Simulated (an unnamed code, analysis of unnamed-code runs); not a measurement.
## Re_Ti under the (010) surface of TiO2: energy against depth

How does the energy of Re_Ti change with depth under the (010) face of TiO2? Model: a cell of 96 host atoms with 1 Ti taken out and 1 Re put in, a symmetric slab with vacuum.

Main program and level: unnamed code; plane-wave PAW DFT, PBEsol; a slab with vacuum, neutral defects.

In doubt: warnings of the run leave room for a lower electronic state (step 4), so energies may not be the lowest and differences between runs may mislead.

**1. Set-up**

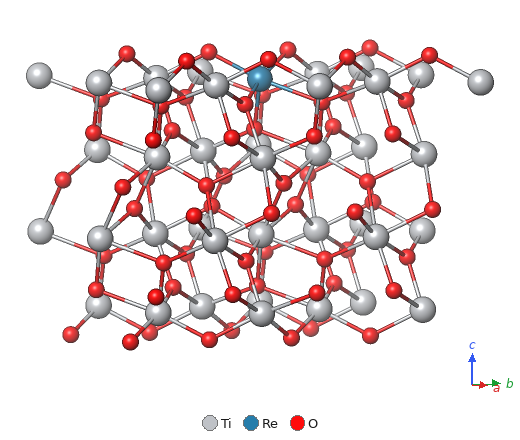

The starting structure, seen from the side, with the c axis up (titanium light grey, rhenium blue, oxygen red). Bonds to atoms that aren't drawn are left out. Some periodic images of atoms are drawn too.

The cell holds 96 atoms: 31 Ti, 1 Re and 64 O. Cell: a = 9.091 Å, b = 11.039 Å, c = 22.000 Å, α = 90.0°, β = 90.0°, γ = 90.0°. It derives from TiO2 (space group Pbcn), repeated 2×2×1. Vacuum lies along c. Nearest the centre at fractional (0.471, 0.419, 0.664): Re6 at 0.00 Å, O19 at 1.80 Å, O17 at 1.81 Å, O47 at 1.86 Å, O68 at 2.07 Å, O94 at 2.12 Å, Ti32 at 2.98 Å, O21 at 3.18 Å.

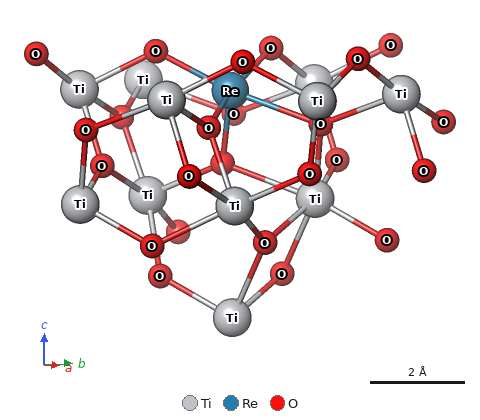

The atoms within 5 Å of the centre.

The cell's shortest repeat is 9.1 Å.

**2. The clean slab**

The slab is cut stoichiometric, symmetric and without a dipole, at the in-plane lattice of the database's bulk structure, and all its atoms relax. Miller indices refer to pymatgen's conventional standard cell, whose axes can be ordered otherwise than in the space-group symbol.

Input file slab/input.yaml:

```yaml
crystal:
  lattice:
    - [4.54535, 0.0, 0.0]
    - [0.0, 5.519619, 0.0]
    - [0.0, 0.0, 22.0]
  atoms:
    - { symbol: Ti, position: [0.5, 0.6729909, 0.332641] }
    - { symbol: Ti, position: [1.0, 0.8270091, 0.4442137] }
    - { symbol: Ti, position: [0.5, 0.3270091, 0.4442137] }
    - { symbol: Ti, position: [1.0, 0.1729909, 0.332641] }
    - { symbol: Ti, position: [0.5, 0.6729909, 0.5557863] }
    - { symbol: Ti, position: [1.0, 0.8270091, 0.667359] }
    - { symbol: Ti, position: [0.5, 0.3270091, 0.667359] }
    - { symbol: Ti, position: [1.0, 0.1729909, 0.5557863] }
    - { symbol: O, position: [0.7285494, 0.6182754, 0.4818469] }
    - { symbol: O, position: [0.2285494, 0.8817246, 0.2950078] }
    - { symbol: O, position: [0.7714506, 0.8817246, 0.3702743] }
    - { symbol: O, position: [0.2714506, 0.6182754, 0.4065804] }
    - { symbol: O, position: [0.7285494, 0.3817246, 0.3702743] }
    - { symbol: O, position: [0.2285494, 0.1182754, 0.4065804] }
    - { symbol: O, position: [0.7714506, 0.1182754, 0.4818469] }
    - { symbol: O, position: [0.2714506, 0.3817246, 0.2950078] }
    - { symbol: O, position: [0.7285494, 0.6182754, 0.7049922] }
    - { symbol: O, position: [0.2285494, 0.8817246, 0.5181531] }
    - { symbol: O, position: [0.7714506, 0.8817246, 0.5934196] }
    - { symbol: O, position: [0.2714506, 0.6182754, 0.6297257] }
    - { symbol: O, position: [0.7285494, 0.3817246, 0.5934196] }
    - { symbol: O, position: [0.2285494, 0.1182754, 0.6297257] }
    - { symbol: O, position: [0.7714506, 0.1182754, 0.7049922] }
    - { symbol: O, position: [0.2714506, 0.3817246, 0.5181531] }
basis:
  ecutwfc: 420
  xc_grid: 2
hamiltonian:
  xc: pbesol
  pseudopotentials: { kind: paw, paw: { folder: soft_1 }, xc_functional: pbe }
kpoints:
  mp_grid: { grid: [4, 4, 1] }
scf:
  occupations: { method: fermi_dirac, width: 0.01 }
  max_iter: 80
relax:
  f_tol: 0.01
  max_steps: 100
  random_displacement: { amplitude: 0.03, seed: 940 }
output:
  forces: true
  eigenvalues: true
```

Run with:

```console
dft run input.yaml --threads 32 --pin off --max-ram 84787MiB --backend cuda --events-out ev --progress --plain --runs-dir out --max-vram 78GiB
```

Numbers of over 12 decimals in the logs are rounded to 6 here.

The program printed:

```text
[...]
Engine: dft, aarch64-unknown-linux-gnu
[...]
Pseudopotential: Ti, paw, valence charge 12, recommended cutoff 420 eV (normal), soft_1/Ti.paw
Pseudopotential: O, paw, valence charge 6, recommended cutoff 420 eV (normal), soft_1/O.paw
Functional definition: PBEsol
[...]
Crystal: 24 atoms, lattice volume = 551.949 Å³
Basis set: ecut = 420 eV, 10777 PW (Γ), exchange–correlation on 64×80×300 points (8 copies of the dense FFT grid, shifted against one another)
Bands: 120, of which v1, the nominal top of the filled ones, is band 96 counted from 1 (95 counted from 0)
[...]
k-points: 10 of 16 (time reversal used)
[...]
preconditioner: auto → Resta (q_TF=auto, 2.288 Å⁻¹)  ε∞=4.6  [insulator: Δε(μ)=2.016 eV  Ē_g=9.418 eV  σ=0.010 eV  W_gap=1.00  n_scr=106 (ndim 8)  ℏωp=17.9 eV  f_vac=0.521  D(μ)=0.00/eV (n_scr^D=0)  ε [...]
[...]
SCF 2 converged in 8 iterations: F = -28794.070963 eV  dr2 = 2.80e-5
[...]
SCF 4 converged in 9 iterations: F = -28794.669667 eV  dr2 = 1.21e-5
[...]
relax step   9: F+E_penalty+E_count = -28795.03145424 eV  Δ(F+E_penalty+E_count) = -6.820e-3 eV  max|allowed force component| = 2.992e-2 eV/Å  Δτ_max = 0.0309 Å  (7 SCF iters, dr2 threshold 1.20e-6 eV [...]
[...]
relax step  10: F+E_penalty+E_count = -28795.03254977 eV  Δ(F+E_penalty+E_count) = -1.096e-3 eV  max|allowed force component| = 1.681e-2 eV/Å  Δτ_max = 0.0111 Å  (7 SCF iters, dr2 threshold 1.81e-7 eV [...]
[...]
relax step  12: F+E_penalty+E_count = -28795.03283581 eV  Δ(F+E_penalty+E_count) = -1.448e-5 eV  max|allowed force component| = 8.745e-3 eV/Å  Δτ_max = 0.0007 Å  (6 SCF iters, accepted)
[...]
--- Relaxed structure (12 steps of the walk, 10 accepted, 0 SCFs on fresh bases) ---
[...]
```

It took 19 s on 1 × NVIDIA GB200 with 32 threads of Arm Neoverse V2, shared host; peak memory 1.2 GiB; 2.2 min of CPU time.

Step by step:

```tsv
step	energy less that of the first step (eV)	largest force component (eV/Å)
1	0.0000	4.7127
2	-1.7863	2.4090
3	-2.4041	1.8737
4	-2.3850	1.4163
5	-2.7019	0.2344
6	-2.7258	0.1280
7	-2.7244	0.4285
8	-2.7400	0.0665
9	-2.7468	0.0299
10	-2.7479	0.0168
11	-2.7482	0.0153
12	-2.7482	0.0087
```

Relaxation steps 4, 7 were tried and not accepted.

The atoms that moved most (Å, from the sites as typed, ahead of the random displacement, the mean shift of all atoms taken out):

```tsv
atom	dx	dy	dz	length
Ti7	0.262	0.054	-0.078	0.278
Ti6	-0.262	0.054	-0.078	0.278
Ti4	0.262	-0.054	0.078	0.278
Ti1	-0.262	-0.054	0.078	0.278
O17	0.154	-0.176	-0.072	0.244
O23	-0.154	-0.176	-0.072	0.244
O10	0.154	0.176	0.072	0.244
O16	-0.154	0.176	0.072	0.244
```

The relaxed structure:

```xyz
24
Lattice="4.5454 0.0000 0.0000 0.0000 5.5196 0.0000 0.0000 0.0000 22.0000" Properties=species:S:1:pos:R:3
Ti    2.0081    3.6623    7.3974
Ti    4.3743    4.6229    9.7365
Ti    2.4384    1.8631    9.7364
Ti    4.8046    0.9025    7.3974
Ti    2.1016    3.6595   12.2670
Ti    4.2807    4.6201   14.6060
Ti    2.5320    1.8603   14.6061
Ti    4.7110    0.8997   12.2670
O     3.2882    3.4188   10.6021
O     1.1901    5.0440    6.5638
O     3.5447    4.8595    8.0926
O     1.2088    3.4845    9.0031
O     3.2680    2.0997    8.0926
O     1.0585    0.7247    9.0031
O     3.5245    0.6590   10.6021
O     1.0773    2.2842    6.5638
O     3.4628    3.2384   15.4396
O     1.0155    4.8636   11.4014
O     3.4815    4.7978   13.0004
O     1.2720    3.4229   13.9109
O     3.3312    2.0380   13.0004
O     0.9953    0.6631   13.9109
O     3.3499    0.4786   15.4396
O     1.2518    2.1038   11.4014
```

With the common shift taken out, atoms move by up to 0.28 Å from the bulk-cut sites, and by up to 0.08 Å along the normal.

On a dense mesh the slab's energy differs by under 1 meV an atom, so the sampling is kept; the layers are compared at one sampling, where most of this error should cancel, which was not tested.

**3. Does the supercell reconstruct?**

The clean supercell is relaxed from displaced atoms, since a reconstruction that only the larger cell allows would otherwise be counted to the defect.

Input file pristine.relax/input.yaml:

```yaml
crystal:
  lattice:
    - [9.0907, 0.0, 0.0]
    - [0.0, 11.039238, 0.0]
    - [0.0, 0.0, 22.0]
  atoms:
    - { symbol: Ti, position: [0.22089202, 0.33175247, 0.3362457] }
    - { symbol: Ti, position: [0.48118412, 0.41877264, 0.44256679] }
    - { symbol: Ti, position: [0.26822693, 0.16877154, 0.44256544] }
    - { symbol: Ti, position: [0.528522, 0.08175249, 0.33624443] }
[... 86 atom lines left out ...]
    - { symbol: O, position: [0.88297125, 0.93461755, 0.59092547] }
    - { symbol: O, position: [0.63992256, 0.81006714, 0.63231161] }
    - { symbol: O, position: [0.86644163, 0.6846177, 0.59092563] }
    - { symbol: O, position: [0.60948935, 0.56006716, 0.63231279] }
    - { symbol: O, position: [0.86849953, 0.54335343, 0.70180166] }
    - { symbol: O, position: [0.63770036, 0.69057579, 0.51824446] }
basis:
  ecutwfc: 420
  xc_grid: 2
hamiltonian:
  xc: pbesol
  pseudopotentials: { kind: paw, paw: { folder: soft_1 }, xc_functional: pbe }
kpoints:
  mp_grid: { grid: [2, 2, 1] }
scf:
  occupations: { method: fermi_dirac, width: 0.01 }
  max_iter: 100
output:
  forces: true
relax:
  f_tol: 0.015
  max_steps: 80
  random_displacement: { amplitude: 0.05, seed: 949 }
```

The program printed:

```text
[...]
Crystal: 96 atoms, lattice volume = 2207.797 Å³
Basis set: ecut = 420 eV, 43131 PW (Γ), exchange–correlation on 128×150×300 points (8 copies of the dense FFT grid, shifted against one another)
Bands: 480, of which v1, the nominal top of the filled ones, is band 384 counted from 1 (383 counted from 0)
[...]
k-points: 4
[...]
relax step   1: F+E_penalty+E_count = -115177.95347197 eV  Δ(F+E_penalty+E_count) = +0.000e0 eV  max|allowed force component| = 2.142e0 eV/Å  Δτ_max = 0.0000 Å  (13 SCF iters, dr2 threshold 5.63e-6 eV [...]
[...]
SCF iter   2: F=—  HF=-115179.734120 eV  |F-HF|=—  |Δ(HF+E_count)|=   3.13e-1  Δρ=3.50e-3  dr2=2.92e-1  ethr=1.98e-4  ⟨swp⟩=6.0  Hψ=3132  notcnv=0  defer=318
[...]
SCF iter   7: F=-115179.656425 eV  HF=-115179.656414 eV  |F-HF|=1.12e-5  |Δ(HF+E_count)|=   1.03e-5  Δρ=5.83e-5  dr2=7.12e-5  ethr=1.30e-8  ⟨swp⟩=3.0  Hψ=6930  notcnv=0
SCF 2 converged in 7 iterations: F = -115179.656425 eV  dr2 = 7.12e-5
[...]
SCF 5 converged in 9 iterations: F = -115180.131041 eV  dr2 = 3.36e-8
relax step   5: F+E_penalty+E_count = -115180.13104123 eV  Δ(F+E_penalty+E_count) = -3.754e-3 eV  max|allowed force component| = 1.166e-2 eV/Å  Δτ_max = 0.0131 Å  (9 SCF iters, accepted)
[...]
SCF converged after 9 iterations
[...]
```

Wall time 7.5 s (1 × NVIDIA GB200 with 32 threads); peak memory 1.8 GiB; 32 s of CPU time.

Atoms end at most 0.00 Å from the small cell's positions, so the small cell's structure is at least a local minimum.

**4. The defect, layer by layer**

Each layer's defect is relaxed from random displacements. Layer 1 is shown in full.

Input file layer1_M1.relax/input.yaml:

```yaml
crystal:
  lattice:
    - [9.0907, 0.0, 0.0]
    - [0.0, 11.039238, 0.0]
    - [0.0, 0.0, 22.0]
  atoms:
    - { symbol: Ti, position: [0.22077076, 0.33151645, 0.33621356] }
    - { symbol: Ti, position: [0.48112214, 0.41886354, 0.44251545] }
[... 2 atom lines left out ...]
    - { symbol: Ti, position: [0.23122948, 0.33145036, 0.5575793] }
    - { symbol: Re, position: [0.47079135, 0.41850333, 0.66392243] }
    - { symbol: Ti, position: [0.27847421, 0.16855128, 0.66391168] }
    - { symbol: Ti, position: [0.51821115, 0.08140759, 0.55759764] }
    - { symbol: O, position: [0.36165838, 0.30976086, 0.48185952] }
[... 7 atom lines left out ...]
    - { symbol: O, position: [0.38074948, 0.29340322, 0.70184558] }
    - { symbol: O, position: [0.11162554, 0.4405034, 0.51824629] }
    - { symbol: O, position: [0.38287068, 0.43464173, 0.59094261] }
    - { symbol: O, position: [0.13989069, 0.30990203, 0.63227766] }
    - { symbol: O, position: [0.36653495, 0.18464141, 0.59097237] }
    - { symbol: O, position: [0.10949991, 0.05999264, 0.63236518] }
    - { symbol: O, position: [0.36853645, 0.04340092, 0.70185419] }
    - { symbol: O, position: [0.13783639, 0.19047047, 0.51822806] }
[... 4 atom lines left out ...]
    - { symbol: Ti, position: [0.2311877, 0.83145162, 0.55761464] }
    - { symbol: Ti, position: [0.47091016, 0.91862733, 0.66396732] }
    - { symbol: Ti, position: [0.27861443, 0.66861952, 0.66396846] }
    - { symbol: Ti, position: [0.51822811, 0.58144484, 0.55760978] }
[... 6 atom lines left out ...]
    - { symbol: O, position: [0.38770452, 0.55972171, 0.48184437] }
[... 1 atom line left out ...]
    - { symbol: O, position: [0.38109548, 0.79333471, 0.70187776] }
[... 2 atom lines left out ...]
    - { symbol: O, position: [0.13996421, 0.80998427, 0.63235617] }
    - { symbol: O, position: [0.36656221, 0.68464228, 0.59099814] }
    - { symbol: O, position: [0.10950498, 0.55998055, 0.63234179] }
    - { symbol: O, position: [0.36846879, 0.54335776, 0.70183428] }
    - { symbol: O, position: [0.13781363, 0.69051286, 0.51828909] }
[... 4 atom lines left out ...]
    - { symbol: Ti, position: [0.73110556, 0.33151664, 0.55763454] }
    - { symbol: Ti, position: [0.9709194, 0.41863765, 0.66395607] }
    - { symbol: Ti, position: [0.77852989, 0.16860207, 0.66396569] }
[... 1 atom line left out ...]
    - { symbol: O, position: [0.86150927, 0.30990447, 0.48195021] }
[... 7 atom lines left out ...]
    - { symbol: O, position: [0.8810918, 0.29329388, 0.70181977] }
    - { symbol: O, position: [0.61156422, 0.44048843, 0.51824473] }
    - { symbol: O, position: [0.88291546, 0.43460227, 0.59098372] }
    - { symbol: O, position: [0.63986554, 0.31001906, 0.63239778] }
    - { symbol: O, position: [0.86645234, 0.18463759, 0.59098302] }
    - { symbol: O, position: [0.60947626, 0.05992611, 0.63233064] }
    - { symbol: O, position: [0.86844898, 0.04330892, 0.7018122] }
    - { symbol: O, position: [0.63772945, 0.19051057, 0.51830556] }
[... 6 atom lines left out ...]
    - { symbol: Ti, position: [0.77854294, 0.66868985, 0.66395049] }
    - { symbol: Ti, position: [1.01819772, 0.581457, 0.55760971] }
[... 8 atom lines left out ...]
    - { symbol: O, position: [0.88110685, 0.79332156, 0.70181673] }
[... 2 atom lines left out ...]
    - { symbol: O, position: [0.63993969, 0.81003117, 0.6323338] }
    - { symbol: O, position: [0.86646807, 0.6846184, 0.590974] }
    - { symbol: O, position: [0.6094731, 0.55994256, 0.63227807] }
    - { symbol: O, position: [0.86837575, 0.54332476, 0.70180099] }
    - { symbol: O, position: [0.63770269, 0.69050597, 0.51824183] }
basis:
  ecutwfc: 420
  xc_grid: 2
hamiltonian:
  xc: pbesol
  pseudopotentials: { kind: paw, paw: { folder: soft_1 }, xc_functional: pbe }
kpoints:
  mp_grid: { grid: [2, 2, 1] }
magnetization:
  spin_polarized: true
  initial_magnetization: 1
  spin_locking: { lock_magnetization: hard }
scf:
  occupations: { method: fermi_dirac, width: 0.01 }
  max_iter: 80
output:
  forces: true
relax:
  f_tol: 0.03
  max_steps: 90
  random_displacement: { amplitude: 0.05, seed: 941 }
```

The program printed:

```text
[...]
Crystal: 96 atoms, lattice volume = 2207.797 Å³
Basis set: ecut = 420 eV, 43131 PW (Γ), exchange–correlation on 128×150×300 points (8 copies of the dense FFT grid, shifted against one another)
[...]
SCF iter  46: F=-123436.036145 eV  HF=-123436.036118 eV  |F-HF|=2.70e-5  |Δ(HF+E_count)|=   2.81e-5  Δρ=5.76e-5 (↑5.76e-5 ↓4.94e-5)  dr2=2.14e-5  dr2_m=5.09e-5  M=1.000 μB ∫|m|=1.789 μB  ethr=1.40e-9  [...]
[...]
iteration 46: the SCF's residuals had fallen too slowly under its mixing. It goes on by minimising its free energy, and can end on another state than longer mixing would; under `scf.algorithm: density [...]
[...]
SCF 1 converged in 51 iterations: F = -123436.038031 eV  dr2 = 2.05e-6
[...]
relax step   1: F+E_penalty+E_count = -123436.03803100 eV  Δ(F+E_penalty+E_count) = +0.000e0 eV  max|allowed force component| = 3.684e0 eV/Å  Δτ_max = 0.0000 Å  (51 SCF iters, dr2 threshold 2.25e-5 eV [...]
[...]
relax step   9: F+E_penalty+E_count = -123438.51670233 eV  Δ(F+E_penalty+E_count) = -2.620e-3 eV  max|allowed force component| = 1.312e-1 eV/Å  Δτ_max = 0.0134 Å  (8 SCF iters, dr2 threshold 3.60e-6 e [...]
[...]
relax step  19: F+E_penalty+E_count = -123438.53261132 eV  Δ(F+E_penalty+E_count) = -1.379e-3 eV  max|allowed force component| = 2.835e-2 eV/Å  Δτ_max = 0.0110 Å  (7 SCF iters, dr2 threshold 3.12e-6 e [...]
[...]
```

It took 1.9 min on 1 × NVIDIA GB200 with 32 threads; peak memory 4.5 GiB.

(Part 1 of 2 ends here.)

[Logs are printed without paths, hosts, clocks, repeated set-up lines and the standing remarks that a program may print on its own settings, such as how far it seeks lower states.]

[Hosts, paths, dates, database ids (printed as entryN), source tags and the programs' standing remarks are cut or masked in the printed files.]

[Maps of the electrostatic potential energy from the unnamed code leave out the sawtooth potential of an applied field or a dipole correction, so their vacuum need not be flat.]
